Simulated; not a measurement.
# The crystal structure of NbSbO₄

NbSbO₄ (space group Pna2₁, No. 33), a = 5.550 Å, b = 4.921 Å and c = 11.809 Å. Cell and atoms were relaxed with PBEsol.

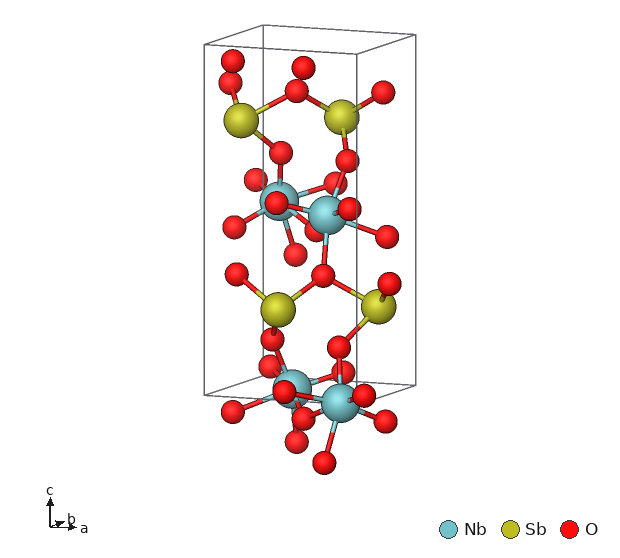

The frame is the conventional cell. Atoms beyond the cell are drawn where they complete the neighbours of those inside.

Each Nb has six O neighbours, 1.84–2.12 Å away. Each Sb has three O neighbours, 2.03–2.11 Å away. Taken together, the bonds run through the whole crystal in three dimensions.

The conventional cell holds 4 formula units in 322.5 Å³, which makes a density of 5.74 g/cm³. Whether NbSbO₄ takes this structure at room conditions isn't tested here.

The run (cell relaxation, PBEsol, NbSbO4, 24 atoms, k-mesh 5×6×3, cutoff 420 eV) took 3 min on 4 threads of Intel Xeon Platinum 8488C (Sapphire Rapids), shared host.
